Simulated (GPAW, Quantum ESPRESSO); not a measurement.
# O K-edge XANES of LaGaO3 (Pm-3m), part 2 of 4

Do two independent programs agree on the O K edge of LaGaO3 (Pm-3m)? The same cell and functional are run with XSpectra and with GPAW.

Quantum ESPRESSO 7.5 and GPAW 26.7.0; core-hole supercells, plane-wave PAW LDA.

So far. Step 2 (Ground state of the crystal (Quantum ESPRESSO)): The mesh shows a gap of 3.34 eV, so the hole is first treated in a charged cell, without the excited electron. Step 3 (Spectrum without a core hole, O atom 3 (Quantum …): Main maxima below 24 eV (height): 4.1 eV (2.19), 9.6 eV (1.77), 11.0 eV (1.60), 12.0 eV (1.67), 19.3 eV (0.84) and 21.7 eV (0.47). A K edge sees empty p states on the absorber.

## Step 6: The atom with a core hole (Quantum ESPRESSO)

Level of this step: all-electron atom with a core hole and its PAW potential, LDA, scalar-relativistic (Quantum ESPRESSO).

The frozen core must hold the hole, so the absorber gets a data set of its own.

File O.lda-n-kjpaw-1sch.ld1.in:

```
&input
   title='O', zed=8., rel=1, iswitch=3, dft='PZ',
   config='1s1 2s2 2p5'
/
&inputp
   file_pseudopw='O.lda-n-kjpaw-1sch.UPF', author='',
   lpaw=.true.,
   pseudotype=3,
   lloc=-1,
   rcloc=1.1,
   which_augfun='PSQ',
   rmatch_augfun_nc=.true.,
   nlcc=.true.,
   new_core_ps=.true.,
   rcore=0.7,
   tm=.true.,
   zval=7,
   lgipaw_reconstruction=.true., use_paw_as_gipaw=.true.
/
4
2S  1  0  2.00  0.00  1.00  1.30  0.0
2S  1  0  0.00  1.00  1.00  1.30  0.0
2P  2  1  5.00  0.00  0.90  1.35  0.0
2P  2  1  0.00  0.05  0.90  1.35  0.0
```

Run with:

```bash
$ ld1.x < O.lda-n-kjpaw-1sch.ld1.in > O.lda-n-kjpaw-1sch.ld1.out
```

The log of the run:

```text
     [... banner and references ...]
PAW data will be used for GIPAW calculation
     --------------------------- All-electron run ----------------------------

     O
     scalar relativistic calculation

     atomic number is  8.00
     dft =PZ   lsd =0 sic =0 latt =0  beta=0.20 tr2=1.0E-14
     Exchange-correlation= PZ
                           (   1   1   0   0   0   0   0)
     mesh =1095 r(mesh) =  99.04343 a.u. xmin = -7.00 dx = 0.01250
     1 Ry =  13.60569312 eV, c = 137.03599908

     n l     nl                  e(Ry)          e(Ha)          e(eV)
     1 0     1S 1( 1.00)       -41.9355       -20.9678      -570.5619
     2 0     2S 1( 2.00)        -1.9275        -0.9637       -26.2246
     2 1     2P 1( 5.00)        -0.8665        -0.4332       -11.7888

     final scf error:  4.0E-15 reached in  24 iterations

     Etot =    -110.050736 Ry,     -55.025368 Ha,   -1497.316544 eV

     Ekin =     109.503055 Ry,      54.751527 Ha,    1489.864957 eV
     Encl =    -270.735536 Ry,    -135.367768 Ha,   -3683.544616 eV
     Eh   =      63.959833 Ry,      31.979916 Ha,     870.217855 eV
     Exc  =     -12.778088 Ry,      -6.389044 Ha,    -173.854739 eV

     normalization and overlap integrals

     s(1S/1S) =  1.000000  <r> =   0.1934  <r2> =    0.0503  r(max) =   0.1266
     s(1S/2S) = -0.000240
     s(2S/2S) =  1.000000  <r> =   1.0741  <r2> =    1.4086  r(max) =   0.8151
     s(2P/2P) =  1.000000  <r> =   1.0981  <r2> =    1.6070  r(max) =   0.7104

     ------------------------ End of All-electron run ------------------------

     --------------------- Generating PAW atomic setup --------------------

      Generating local potential from pseudized AE potential:
      Matching radius rcloc =   1.1000

[...]
(   1   1   0   0   0   0   0)
     mesh =1095 r(mesh) =  99.04343 a.u. xmin = -7.00 dx = 0.01250
     1 Ry =  13.60569312 eV, c = 137.03599908

     n l     nl                  e(Ry)          e(Ha)          e(eV)
[...]
final scf error:  4.0E-15 reached in  24 iterations

     Etot =    -110.050736 Ry,     -55.025368 Ha,   -1497.316544 eV

     Ekin =     109.503055 Ry,      54.751527 Ha,    1489.864957 eV
     Encl =    -270.735536 Ry,    -135.367768 Ha,   -3683.544616 eV
     Eh   =      63.959833 Ry,      31.979916 Ha,     870.217855 eV
     Exc  =     -12.778088 Ry,      -6.389044 Ha,    -173.854739 eV

     normalization and overlap integrals

     s(1S/1S) =  1.000000  <r> =   0.1934  <r2> =    0.0503  r(max) =   0.1266
     s(1S/2S) = -0.000240
     s(2S/2S) =  1.000000  <r> =   1.0741  <r2> =    1.4086  r(max) =   0.8151
     s(2P/2P) =  1.000000  <r> =   1.0981  <r2> =    1.6070  r(max) =   0.7104

     ------------------------ End of All-electron run ------------------------

     ---------------------- Testing the pseudopotential ----------------------

     O
     scalar relativistic calculation

     atomic number is  8.00   valence charge is  7.00
     dft = SLA  PZ   NOGX NOGC   lsd =0 sic =0 latt =0  beta=0.20 tr2=1.0E-14
     mesh =1095 r(mesh) =  99.04343 xmin = -7.00 dx = 0.01250

     n l     nl             e AE (Ry)        e PS (Ry)    De AE-PS (Ry)
     1 0     2S   1( 2.00)       -1.92747       -1.92748        0.00000
     2 1     2P   1( 5.00)       -0.86646       -0.86647        0.00001

     eps = 5.7E-18  iter =  4

     Etot =    -110.050736 Ry,     -55.025368 Ha,   -1497.316544 eV
     Etotps =   -50.907907 Ry,     -25.453954 Ha,    -692.637362 eV

     Ekin =      48.297585 Ry,      24.148792 Ha,     657.122117 eV
     Encl =    -128.150435 Ry,     -64.075217 Ha,   -1743.575486 eV
     Ehrt =      41.723026 Ry,      20.861513 Ha,     567.670689 eV
     Ecxc =     -12.778083 Ry,      -6.389042 Ha,    -173.854681 eV
     (Ecc =      -0.066544 Ry,      -0.033272 Ha,      -0.905381 eV)

     ---------------------- End of pseudopotential test ----------------------
```

Run time: 0.6 s. Hardware: 1 MPI rank of Arm Neoverse V1, shared host; peak memory 0.16 GiB.

Removing the core electron and adding it to the valence shell costs the free atom 530.6 eV.

## Step 7: Supercell with FCH, O atom 3 (Quantum ESPRESSO)

The holes are 5.5 Å apart. The excited electron is left out and a uniform background balances the charge.

File scf.in:

```
&control
   calculation='scf', prefix='x', pseudo_dir='../pp', outdir='tmp', tprnfor=.true.
/
&system
   ibrav=0, nat=10, ntyp=4, nbnd=46
   ecutwfc=75, ecutrho=560
   occupations='fixed'
   tot_charge=1
/
&electrons
   conv_thr=1.0e-07, electron_maxstep=120
   mixing_beta=0.5
/
ATOMIC_SPECIES
La 1.0 La.lda-spfn-kjpaw.UPF
Ga 1.0 Ga.lda-dnl-kjpaw.UPF
O0 1.0 O.lda-n-kjpaw-1sch.UPF
O 1.0 O.lda-n-kjpaw.UPF
CELL_PARAMETERS angstrom
  3.91345600 0.00000000 3.91345600
  0.00000000 3.91345600 3.91345600
  -3.91345600 0.00000000 3.91345600
ATOMIC_POSITIONS crystal
La   0.25000000 0.50000000 0.75000000
La   0.75000000 0.50000000 0.25000000
Ga   0.00000000 0.00000000 0.00000000
Ga   0.50000000 0.00000000 0.50000000
O0   0.25000000 0.00000000 0.75000000
O    0.75000000 0.00000000 0.25000000
O    0.25000000 0.00000000 0.25000000
O    0.75000000 0.00000000 0.75000000
O    0.75000000 0.50000000 0.75000000
O    0.25000000 0.50000000 0.25000000
K_POINTS automatic
5 5 5 0 0 0
```

Run with:

```bash
$ OMP_NUM_THREADS=1 mpirun --oversubscribe --bind-to none -np 4 pw.x -nk 4 -in scf.in > scf.out
```

The log of the run:

```text
     [... banner and references ...]
[banner, memory and clock lines left out]
using ibrav=0 with symmetry is DISCOURAGED, use correct ibrav instead

     G-vector sticks info

     bravais-lattice index     =            0
     lattice parameter (alat)  =      10.4586  a.u.
     unit-cell volume          =     808.9245 (a.u.)^3
     number of atoms/cell      =           10
     number of atomic types    =            4
     number of electrons       =        84.00
     number of Kohn-Sham states=           46
     kinetic-energy cutoff     =      75.0000  Ry
     charge density cutoff     =     560.0000  Ry
     scf convergence threshold =      1.0E-07
     mixing beta               =       0.5000
     number of iterations used =            8  plain     mixing
     Exchange-correlation= SLA  PZ   NOGX NOGC
                           (   1   1   0   0   0   0   0)

     celldm(1)=  10.458618  celldm(2)=   0.000000  celldm(3)=   0.000000
     celldm(4)=   0.000000  celldm(5)=   0.000000  celldm(6)=   0.000000

     crystal axes: (cart. coord. in units of alat)
               a(1) = (   0.707107   0.000000   0.707107 )
               a(2) = (   0.000000   0.707107   0.707107 )
               a(3) = (  -0.707107   0.000000   0.707107 )

     reciprocal axes: (cart. coord. in units 2 pi/alat)
               b(1) = (  0.707107 -0.707107  0.707107 )
               b(2) = (  0.000000  1.414214 -0.000000 )
               b(3) = ( -0.707107 -0.707107  0.707107 )

     PseudoPot. #1 for La:     Pseudo is Projector augmented-wave + core cor, Zval = 11.0

     PseudoPot. #2 for Ga:     Pseudo is Projector augmented-wave + core cor, Zval = 13.0

     ../pp/O.lda-n-kjpaw-1sch.UPF
[...]
total energy              =   -1692.43138369 Ry
     estimated scf accuracy    <       0.00000014 Ry

     iteration # 14     ecut=    75.00 Ry     beta= 0.50
     Davidson diagonalization with overlap
     ethr =  1.28E-10,  avg # of iterations =  4.9

     End of self-consistent calculation

          k = 0.0000 0.0000 0.0000 (  8801 PWs)   bands (ev):

   -19.6321 -19.4759 -10.2456  -6.2220  -5.1949  -5.1554  -5.1554  -4.8580
    -3.7384  -3.7384  -3.5373  -3.1067  -3.1067  -3.0463  -2.0577  -1.8426
    -1.5570  -1.5570  -1.5401  -1.5401  -1.4752  -1.4518  -0.6855  -0.4243
     1.8103   4.8388   4.8388   4.9904   7.0872   7.0872   9.1109   9.1394
     9.5038   9.5038   9.8015  10.3906  10.3906  10.9402  11.0845  11.1483
    11.1966  11.1966  13.7562  14.3389  14.4716  15.0775

     [... bands of 17 further k-points ...]

     highest occupied, lowest unoccupied level (ev):    11.1966   13.7562

!    total energy              =   -1692.43138372 Ry
     total all-electron energy =    -42573.896001 Ry
     estimated scf accuracy    <       0.00000004 Ry

     The total energy is the sum of the following terms:
     one-electron contribution =    -235.65795516 Ry
     hartree contribution      =     195.92345380 Ry
     xc contribution           =    -275.30425721 Ry
     ewald contribution        =    -484.84798197 Ry
     one-center paw contrib.   =    -892.54464318 Ry

     convergence has been achieved in  14 iterations

     Forces acting on atoms (cartesian axes, Ry/au):

     atom    1 type  1   force =    -0.00000000   -0.00000000    0.00000000
     atom    2 type  1   force =    -0.00000000   -0.00000000   -0.00000000
     atom    3 type  2   force =    -0.11595173    0.00000000   -0.00000000
[...]
atom    9 type  4   force =     0.00000000   -0.00000000    0.00000000
     atom   10 type  4   force =     0.00000000   -0.00000000    0.00000000

     Total force =     0.163981     Total SCF correction =     0.000102

     XML data file, charge density, pseudopotentials, collected wavefunctions
```

Elapsed: 2 min, on 4 MPI ranks; peak memory 0.63 GiB; 8.1 min of CPU time.

Energy with the hole: -579247.364 eV, cores included.

## Step 8: Spectrum with FCH, O atom 3 (Quantum ESPRESSO)

The Lanczos recursion gives the spectrum without computing empty bands; each polarisation needs a run of its own on the full k mesh. xe0 is set between filled and empty states, and states below it are cut. The file of filecore holds the core orbital, taken from the hole-free data set.

File xspectra.in:

```
&input_xspectra
   calculation='xanes_dipole', edge='K'
   prefix='x', outdir='tmp', xiabs=3, xe0=12.4764
   xonly_plot=.false., x_save_file='xanes.sav'
   xniter=3000, xcheck_conv=20, xerror=0.005
   xcoordcrys=.false., xepsilon(1)=1, xepsilon(2)=0, xepsilon(3)=0
/
&plot
   xnepoint=413, xemin=-10, xemax=45, terminator=.true., cut_occ_states=.true.
   xgamma=0.4
/
&pseudos
   filecore='../O.wfc'
/
&cut_occ
   cut_desmooth=0.1, cut_stepl=0.05, cut_stepu=0.05, cut_ierror=1e-5
/
6 6 6 0 0 0
```

xspectra_1.in, as its differences from xspectra.in of step 8:

```diff
@@ -5,3 +5,3 @@
    xniter=3000, xcheck_conv=20, xerror=0.005
-   xcoordcrys=.false., xepsilon(1)=1, xepsilon(2)=0, xepsilon(3)=0
+   xcoordcrys=.false., xepsilon(1)=0, xepsilon(2)=1, xepsilon(3)=0
 /
```

Run with:

```bash
$ OMP_NUM_THREADS=1 mpirun --oversubscribe --bind-to none -np 4 xspectra.x -nk 4 -in xspectra.in > xspectra.out
```

The log of the run:

```text
     [... banner and references ...]
Reading input_file

     calculation: xanes_dipole

     xepsilon  [cartesian coordinates]:   1.000000   0.000000   0.000000

     xonly_plot: FALSE
        => complete calculation: Lanczos + spectrum plot

     filecore (core-wavefunction file): ../O.wfc

     main plot parameters:
        cut_occ_states: TRUE
        gamma_mode:  constant
        -> using xgamma [eV]:  0.40
        xemin [eV]: -10.00
        xemax [eV]:  45.00
        xnepoint:  413
        xe0 [eV]:  12.476400 (energy zero read in input file)

     WARNING: variable ef_r is obsolete

                      Reading SCF save directory: x.save

     tmp/x.save/

     Exchange-correlation= PZ
                           (   1   1   0   0   0   0   0)

     G-vector sticks info

                           Getting the Fermi energy

     From SCF save directory:
        ehomo [eV]:   11.1966 (highest occupied level)
        elumo [eV]:   13.7562 (lowest occupied level)
        ef    [eV]:   11.1966

     -> ef (in eV) will be written in x_save_file

                           Energy zero of the spectrum

     -> ef will NOT be used as energy zero of the spectrum
       (because xe0 read in input file)

     G-vector sticks info

     bravais-lattice index     =            0
     lattice parameter (alat)  =      10.4586  a.u.
     unit-cell volume          =     808.9245 (a.u.)^3
     number of atoms/cell      =           10
     number of atomic types    =            4
     number of electrons       =        84.00
     number of Kohn-Sham states=           46
     kinetic-energy cutoff     =      75.0000  Ry
     charge density cutoff     =     560.0000  Ry
     Exchange-correlation= PZ
                           (   1   1   0   0   0   0   0)

     celldm(1)=  10.458618  celldm(2)=   0.000000  celldm(3)=   0.000000
     celldm(4)=   0.000000  celldm(5)=   0.000000  celldm(6)=   0.000000

     crystal axes: (cart. coord. in units of alat)
               a(1) = (   0.707107   0.000000   0.707107 )
               a(2) = (   0.000000   0.707107   0.707107 )
               a(3) = (  -0.707107   0.000000   0.707107 )

     reciprocal axes: (cart. coord. in units 2 pi/alat)
               b(1) = (  0.707107 -0.707107  0.707107 )
               b(2) = (  0.000000  1.414214 -0.000000 )
               b(3) = ( -0.707107 -0.707107  0.707107 )

     PseudoPot. #1 for La:     Pseudo is Projector augmented-wave + core cor, Zval = 11.0

     PseudoPot. #2 for Ga:     Pseudo is Projector augmented-wave + core cor, Zval = 13.0

     ../pp/O.lda-n-kjpaw-1sch.UPF
     Pseudo is Projector augmented-wave + core cor, Zval =  7.0
     Shape of augmentation charge: PSQ
     Using radial grid of 1095 points,  4 beta functions with:
                l(1) =   0
                l(2) =   0
                l(3) =   1
                l(4) =   1
     Q(r) pseudized with 0 coefficients

     ../pp/O.lda-n-kjpaw.UPF
     Pseudo is Projector augmented-wave + core cor, Zval =  6.0
     Shape of augmentation charge: PSQ
     Using radial grid of 1095 points,  4 beta functions with:
                l(1) =   0
                l(2) =   0
                l(3) =   1
                l(4) =   1
     Q(r) pseudized with 0 coefficients

     atomic species   valence    mass     pseudopotential
     La               11.00     1.00000     La( 1.00)
     Ga               13.00     1.00000     Ga( 1.00)
     O0                7.00     1.00000     O ( 1.00)
     O                 6.00     1.00000     O ( 1.00)

     16 Sym. Ops., with inversion, found

   Cartesian axes

     site n.     atom                  positions (alat units)
         1        La     tau(   1) = (  -0.3535534   0.3535534   1.0606602  )
         2        La     tau(   2) = (   0.3535534   0.3535534   1.0606602  )
         3        Ga     tau(   3) = (   0.0000000   0.0000000   0.0000000  )
         4        Ga     tau(   4) = (   0.0000000   0.0000000   0.7071068  )
         5        O0     tau(   5) = (  -0.3535534   0.0000000   0.7071068  )
         6        O      tau(   6) = (   0.3535534   0.0000000   0.7071068  )
         7        O      tau(   7) = (   0.0000000   0.0000000   0.3535534  )
         8        O      tau(   8) = (   0.0000000   0.0000000   1.0606602  )
         9        O      tau(   9) = (   0.0000000   0.3535534   1.4142136  )
        10        O      tau(  10) = (   0.0000000   0.3535534   0.7071068  )

     number of k points=   216

     Number of k-points >= 100: set verbosity='high' to print them.

     Dense  grid:   180983 G-vectors     FFT dimensions: (  80,  80,  80)

     Smooth grid:    70913 G-vectors     FFT dimensions: (  60,  60,  60)

     The potential is recalculated from file :
     tmp/x.save/charge-density

     Starting wfcs are   82 atomic wfcs
     Checking if some PAW data can be deallocated...

               Reading core wavefunction file for the absorbing atom

     ../O.wfc successfully read

                              Attributing the PAW radii
                     for the absorbing atom [units: Bohr radius]

        PAW proj 1: r_paw(l= 0)= 1.95  (1.5*r_cut)
        PAW proj 2: r_paw(l= 0)= 1.95  (1.5*r_cut)
        PAW proj 3: r_paw(l= 1)= 2.03  (1.5*r_cut)
        PAW proj 4: r_paw(l= 1)= 2.03  (1.5*r_cut)

        NB: The calculation will not necessary use all these r_paw values.
            - For a edge in the electric-dipole approximation,
              only the r_paw(l=1) values are used.
            - For a K edge in the electric-quadrupole approximation,
              only the r_paw(l=2) values are used.

            - For a L2 or L3 edge in the electric-quadrupole approximation,

              all projectors (s, p and d) are used.

                          Starting XANES calculation
                     in the electric dipole approximation

     Method of calculation based on the Lanczos recursion algorithm
        - STEP 1: Construction of a kpoint-dependent Lanczos basis,
          in which the Hamiltonian is tridiagonal (each 'iter'
          corresponds to the calculation of one more Lanczos vector)
        - STEP 2: Calculation of the cross-section as a continued fraction
          averaged over the k-points.

     ... Begin STEP 1 ...

        Radial transition matrix element(s) used in the calculation of the
        initial vector of the Lanczos basis (|tilde{phi}_abs> normalized)
        | For PAW proj. (l=1) #1: radial matrix element =   0.161351071
        | For PAW proj. (l=1) #2: radial matrix element =   0.207521030

NB: the    54 k-point are not all listed below because npool=  4
        |-------------------------------------------------------------
        ! k-point #     1:  ( 0.0000,  0.0000,  0.0000),  0.0093,   1
        |-------------------------------------------------------------
 okvan= T
        |   Norm of the initial Lanczos vector: 0.11137243E+00
        |   Estimated error at iter     20:   1.00562456
        |   Estimated error at iter     40:   0.78550182
        |   Estimated error at iter     60:   0.77309948
        |   Estimated error at iter     80:   0.16855284
        |   Estimated error at iter    100:   0.01341536
[...]
!   => CONVERGED at iter    140 with error=  0.00085011
        |-------------------------------------------------------------
        ! k-point #     2:  (-0.1179, -0.1179,  0.1179),  0.0093,   1
        |-------------------------------------------------------------
 okvan= T
        |   Norm of the initial Lanczos vector: 0.11137258E+00
[...]
!   => CONVERGED at iter    380 with error=  0.00448599
        |-------------------------------------------------------------
     [... 51 further k-points ...]
        ! k-point #    54:  (-0.4714, -0.2357,  0.7071),  0.0093,   1
        |-------------------------------------------------------------
 okvan= T
        |   Norm of the initial Lanczos vector: 0.11137253E+00
[...]
|   Estimated error at iter    340:   0.00919907
        |   Estimated error at iter    360:   0.01600433
        |   Estimated error at iter    380:   0.00560411
        !   => CONVERGED at iter    400 with error=  0.00401583

     Results of STEP 1 successfully written in x_save_file
     x_save_file name:
     ->  xanes.sav
     x_save_file version:  2

     ... End STEP 1 ...

     ... Begin STEP 2 ...

     The spectrum is calculated using the following parameters:
        xe0 [eV]:   12.4764
        the occupied states are elimintate from the spectrum
        xemin [eV]: -10.00
        xemax [eV]:  45.00
        xnepoint:  413
        constant broadening parameter [eV]:    0.400
        Core level energy [eV]:  -543.1
         (from electron binding energy of neutral atoms in X-ray data booklet)

     Cross-section successfully written in xanes.dat

     ... End STEP 2 ...

                                END JOB XSpectra
```

The job ended after 7.3 min (4 MPI ranks; peak memory 0.52 GiB).

The O K spectrum, O atom 3, full core hole (charged cell) (energy from the lowest empty level; intensity scaled to a mean of 1 over the first 20 eV; the points at xe0, where the cut of filled states can leave a spike, are interpolated):

```tsv
E (eV)	intensity
-2.0	0.05
-0.5	0.11
1.0	0.61
2.5	1.52
4.0	1.75
5.5	0.80
7.0	0.74
8.5	1.76
10.0	1.36
11.5	1.29
13.0	1.07
14.5	0.45
16.0	0.33
17.5	0.58
19.0	0.81
20.5	0.54
22.0	0.47
23.5	0.41
25.0	0.55
26.5	0.52
28.0	0.76
29.5	1.09
31.0	0.95
```

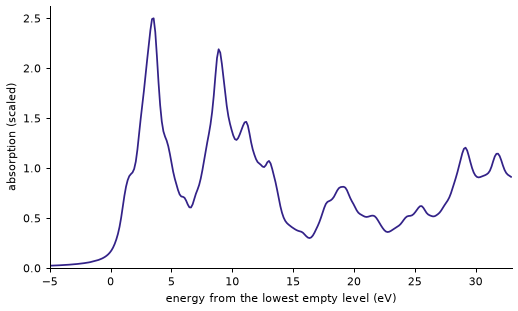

The O K edge, O atom 3, full core hole (charged cell): main maxima at 3.5, 8.9 and 11.1 eV.

Main maxima below 24 eV (height): 3.5 eV (2.50), 8.9 eV (2.19), 11.1 eV (1.46), 13.0 eV (1.07) and 19.2 eV (0.81). 

The hole costs E(hole) − E(ground) = 520.53 eV, and the lowest empty level of the hole cell lies at 13.76 eV, which puts the zero at 534.28 eV. One term is added: -8.83 eV, since the hole is spin-paired here and a spin-polarised one costs that much less in the free atom (computed apart). The photon energy is then 525.45 eV. The functional and the charged cell's background leave an error in such absolute values: in the free atom LDA prices this hole 4.1 eV below PBE (computed apart), and PBE is itself good to a few eV.

(Continued in part 3 of 4.)

[Banner, clock and machine lines of the logs are left out without a mark of their own.]

[Logs are printed without paths, hosts, clocks, repeated set-up lines and the standing remarks that a program may print on its own settings, such as how far it seeks lower states.]

[Hosts, paths, dates, database ids (printed as entryN), source tags and the programs' standing remarks are cut or masked in the printed files.]

[Lists of maxima count a maximum above −3 eV only where it reaches 4 % of the highest in the window and stands out from its surroundings by 2 % of it (1.5 % where it reaches 55 %); shoulders and weaker maxima are passed over, and of the rest the first, up to two pre-edge ones and the few strongest are named.]
